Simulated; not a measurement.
**NaBeH3 (Pm-3m): short molecular-dynamics run, by script**

How do the atoms of NaBeH3 (Pm-3m) move over a short run? Wanted for NaBeH3 (Pm-3m): a short molecular-dynamics run.

All numbers are computed with the Python package of the program. Level of theory: DFT LDA, plane waves, PAW.

### Step 1. The system

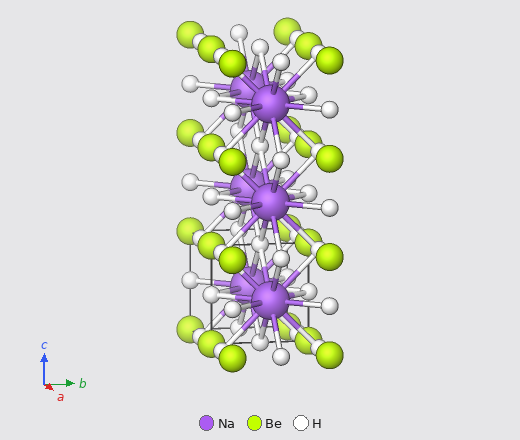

The structure that the script starts from, seen slightly off an axis (sodium purple, beryllium green, hydrogen white). 2×1×3 cells are drawn. Atoms on cell faces are repeated.

The script holds or builds the structure itself.

### Step 2. The script

Contents of md.py:

```python
"""Short molecular dynamics of NaBeH3."""

import logging
import sys
import warnings

import dft as az
from ase import Atoms
from ase.neighborlist import neighbor_list
import matplotlib.pyplot as plt
import numpy as np

logging.basicConfig(stream=sys.stdout, format="[%(levelname)s] %(message)s")
logger = logging.getLogger("run")
logger.setLevel(logging.INFO)


def main() -> None:
    warnings.simplefilter("ignore", az.DeckWarning)

    system = (
        az.Lattice.of([3.34289, 0.0, 0.0], [0.0, 3.34289, 0.0], [0.0, 0.0, 3.34289])
        .atom("Na", [0.5, 0.5, 0.5])
        .atom("Be", [0.0, 0.0, 0.0])
        .atom("H", [0.5, 0.0, 0.0])
        .atom("H", [0.0, 0.5, 0.0])
        .atom("H", [0.0, 0.0, 0.5])
    )

    # a small cell and a short run: a test of the set-up, no statistics
    setup = (
        system.supercell(2, 1, 1).calculation()
        .functional("lda")
        .pseudopotentials("paw")
        .kpoints(1, 2, 2)
        .occupations("fixed")
        .md("npt_langevin", timestep=0.5, steps=15, temperature=800, friction=0.05, pressure=0, initial_velocities="maxwell_boltzmann", seed=536)
    )
    steps = []


    def collect(event):
        if event["event"] == "md_step":
            steps.append(event["data"])


    result = setup.session().plan().execute(on_event=collect)
    data = result.report

    logger.info(" step   t (fs)     E_pot (eV)   E_kin (eV)    T (K)   P (GPa)")
    for s in steps[::1]:
        logger.info(f"{s['step']:5d} {s['time_fs']:8.1f} {s['lagrangian_ev']:14.4f} {s['e_kin_ev']:12.4f} {s['temperature_k']:8.1f} {s['instantaneous_pressure_gpa']:9.3f}")

    temperature = np.array([s["temperature_k"] for s in steps])
    logger.info(f"mean temperature of the second half {temperature[len(steps) // 2 :].mean():.1f} K")

    symbols = [site.symbol for site in result.lattice.sites]
    pairs = np.concatenate([neighbor_list("d", Atoms(symbols, positions=s["positions_ang"], cell=result.lattice.cell_ang, pbc=True), 4.5) for s in steps[len(steps) // 2 :]])
    counts, edges = np.histogram(pairs, bins=np.arange(0.5, 4.51, 0.25))
    for low, count in zip(edges, counts / (len(symbols) * len(steps[len(steps) // 2 :]))):
        logger.info(f"{low:4.2f}-{low + 0.25:4.2f} A  {count:6.2f} neighbours an atom")

    kept = np.array([s["conserved_ev"] for s in steps], float)
    logger.info(f"conserved quantity (thermostat and barostat terms included) drifts by {1000 * (kept[-1] - kept[0]) / len(result.lattice.sites):+.3f} meV/atom")

    time = [s["time_fs"] for s in steps]
    fig, ax = plt.subplots(figsize=(5, 3))
    ax.plot(time, [s["lagrangian_ev"] - steps[0]["lagrangian_ev"] for s in steps], label="potential")
    ax.plot(time, [s["e_kin_ev"] for s in steps], label="kinetic")
    ax.set(xlabel="time (fs)", ylabel="energy (eV)")
    ax.legend()
    fig.tight_layout()
    fig.savefig("md.png", dpi=100)


if __name__ == "__main__":
    main()
```

### Step 3. The calls as engine input

The engine receives this input:

```yaml
crystal:
  lattice:
    - [3.34289, 0.0, 0.0]
    - [0.0, 3.34289, 0.0]
    - [0.0, 0.0, 3.34289]
  atoms:
    - { symbol: Na, position: [0.5, 0.5, 0.5] }
    - { symbol: Be, position: [0.0, 0.0, 0.0] }
    - { symbol: H, position: [0.5, 0.0, 0.0] }
    - { symbol: H, position: [0.0, 0.5, 0.0] }
    - { symbol: H, position: [0.0, 0.0, 0.5] }
  supercell: [2, 1, 1]
kpoints:
  mp_grid:
    grid: [1, 2, 2]
hamiltonian:
  xc: lda
  pseudopotentials:
    kind: paw
scf:
  occupations:
    method: fixed
md:
  timestep: 0.5
  n_steps: 15
  ensemble: npt_langevin
  temperature: 800.0
  friction: 0.05
  pressure: 0.0
  initial_velocities: maxwell_boltzmann
  seed: 536
```

### Step 4. The run

On the command line:

```console
$ python md.py
```

Log:

```text
[INFO]  step   t (fs)     E_pot (eV)   E_kin (eV)    T (K)   P (GPa)
[INFO]     0      0.0     -3202.5773       0.9307    720.0     3.064
[INFO]     1      0.5     -3202.5755       0.9152    708.0     3.036
[INFO]     2      1.0     -3202.5699       0.9426    729.2     3.059
[INFO]     3      1.5     -3202.5594       1.0180    787.5     3.148
[INFO]     4      2.0     -3202.5430       1.0954    847.4     3.244
[INFO]     5      2.5     -3202.5232       0.9105    704.4     2.977
[INFO]     6      3.0     -3202.5026       0.8164    631.6     2.858
[INFO]     7      3.5     -3202.4821       0.8478    655.9     2.931
[INFO]     8      4.0     -3202.4592       0.8676    671.2     3.010
[INFO]     9      4.5     -3202.4333       0.8221    636.0     3.012
[INFO]    10      5.0     -3202.4076       0.9269    717.1     3.245
[INFO]    11      5.5     -3202.3875       0.8054    623.1     3.156
[INFO]    12      6.0     -3202.3786       0.6873    531.7     3.059
[INFO]    13      6.5     -3202.3813       0.6054    468.4     3.010
[INFO]    14      7.0     -3202.3904       0.5543    428.8     2.987
[INFO]    15      7.5     -3202.4018       0.6361    492.1     3.128
[INFO] mean temperature of the second half 571.0 K
[INFO] 0.50-0.75 A    0.00 neighbours an atom
[INFO] 0.75-1.00 A    0.00 neighbours an atom
[INFO] 1.00-1.25 A    0.00 neighbours an atom
[INFO] 1.25-1.50 A    0.12 neighbours an atom
[INFO] 1.50-1.75 A    1.80 neighbours an atom
[INFO] 1.75-2.00 A    0.47 neighbours an atom
[INFO] 2.00-2.25 A    2.02 neighbours an atom
[INFO] 2.25-2.50 A    5.75 neighbours an atom
[INFO] 2.50-2.75 A    1.77 neighbours an atom
[INFO] 2.75-3.00 A    3.05 neighbours an atom
[INFO] 3.00-3.25 A    0.53 neighbours an atom
[INFO] 3.25-3.50 A    5.83 neighbours an atom
[INFO] 3.50-3.75 A    4.90 neighbours an atom
[INFO] 3.75-4.00 A    8.20 neighbours an atom
[INFO] 4.00-4.25 A   12.25 neighbours an atom
[INFO] 4.25-4.50 A    3.42 neighbours an atom
[INFO] conserved quantity (thermostat and barostat terms included) drifts by +0.023 meV/atom
```

Wall time 6.2 s (1 thread of Intel Xeon Platinum 8488C (Sapphire Rapids), shared host); peak memory 0.45 GiB.

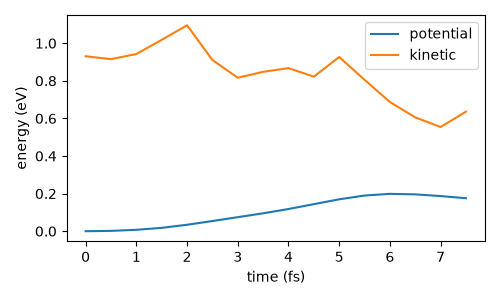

md.png, as the script drew it.

### Step 5. What the script built

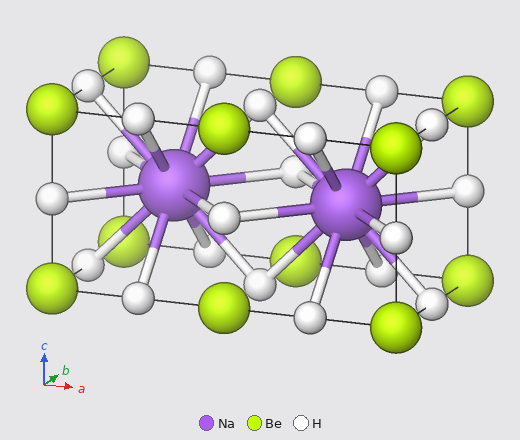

The cell of the run as the script built it (10 atoms; sodium purple, beryllium green, hydrogen white).

### Step 6. Size and end state of the run

The report of the run holds:

```
                                                                  item        value
                                                     SCF cycles in all           98
                                                       k-points solved            4
                                                           plane waves         1495
                                                                 bands           24
                                                     valence electrons           28
                                                      free energy (eV)  -3202.40238
                                                      Fermi level (eV)        4.601
lowest empty less highest filled level on the mesh, by band count (eV)        0.436
                              pressure (GPa; positive when compressed)         2.23
```

### Step 7. Frames and traces

Step by step:

```
time (fs)  T (K)  change of potential energy (meV/atom)  change of conserved energy (meV/atom)  mean square move (Å²)
      0.0    720                                    0.0                                   0.00                 0.0000
      0.5    708                                    0.2                                  -0.01                 0.0003
      1.0    729                                    0.7                                  -0.01                 0.0012
      1.5    788                                    1.8                                  -0.03                 0.0026
      2.0    847                                    3.4                                  -0.03                 0.0047
      2.5    704                                    5.4                                  -0.01                 0.0073
      3.0    632                                    7.5                                  -0.01                 0.0101
      3.5    656                                    9.5                                   0.00                 0.0132
      4.0    671                                   11.8                                  -0.01                 0.0167
      4.5    636                                   14.4                                  -0.01                 0.0206
      5.0    717                                   17.0                                  -0.01                 0.0250
      5.5    623                                   19.0                                   0.02                 0.0293
      6.0    532                                   19.9                                   0.03                 0.0330
      6.5    468                                   19.6                                   0.03                 0.0360
      7.0    429                                   18.7                                   0.03                 0.0388
      7.5    492                                   17.5                                   0.02                 0.0415
```

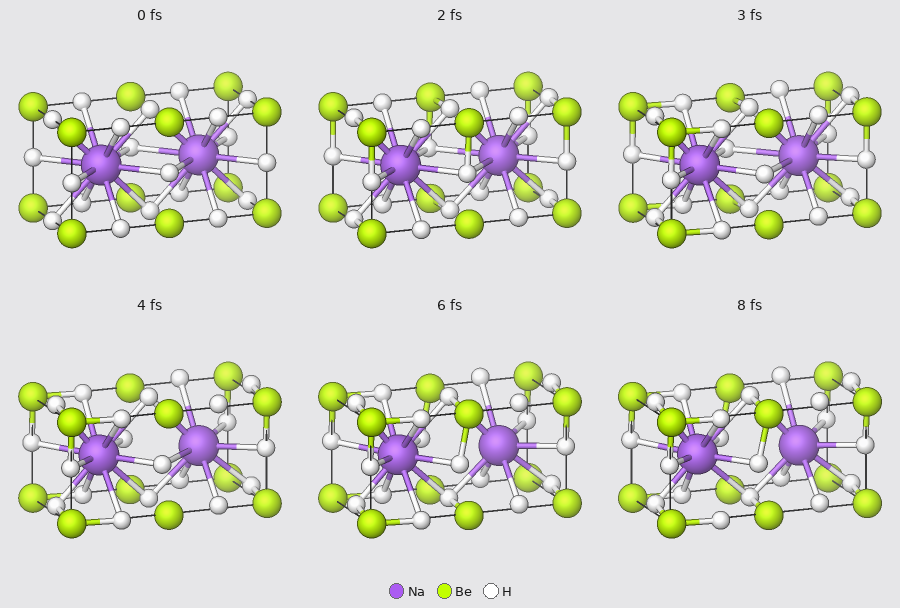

Six frames of the run. Sticks are drawn by distance alone, so a stretched bond can lose its stick. Atoms on the cell's faces are repeated.

Positions (Å) and forces (eV/Å) at 7.5 fs:

```xyz
10
Lattice="6.710 0.000 0.000 0.000 3.355 0.000 0.000 0.000 3.355" Properties=species:S:1:pos:R:3:forces:R:3 pbc="T T T"
Na    1.593    1.669    1.706    0.265    0.020    0.078
Be    0.035   -0.020   -0.013    0.429    0.872   -0.852
H     1.659   -0.172   -0.019   -0.359   -0.128    0.174
H     0.060    1.433    0.284   -0.198    0.297   -0.221
H     0.027    0.145    1.879   -0.345   -0.761    0.527
Na    5.077    1.663    1.651   -0.102   -0.122    0.171
Be    3.382    0.015   -0.079   -0.407    0.277   -0.244
H     5.070   -0.134    0.197   -0.327    0.046   -0.146
H     3.375    1.633    0.121    0.233   -0.283   -0.394
H     3.051    0.076    1.658    0.810   -0.218    0.908
```

### Step 8. Results

| quantity | value |
| --- | --- |
| free energy | -3202.4024 eV (-320.2402 eV/atom) |
| length of the run | 15 steps, 8 fs |
| mean temperature, second half | 571 K |
| farthest move | 0.37 Å |
| largest change of the conserved energy | 0.03 meV/atom |

In words: The temperature swings between 429 and 847 K, with a mean of 571 K in the second half; 10 atoms fluctuate widely. The conserved energy stays within 0.03 meV/atom, so the time step holds. A run of 8 fs is far too short for averages. Caveats:
- Total energies depend on the potentials; only differences at equal settings carry meaning.
- The k-point mesh is coarse, so energy and stress aren't converged.
- This cell is a computed structure, which may not be the phase found in nature.
- A small cell, a coarse mesh and a very short run: it shows the set-up and gives no equilibrium averages.
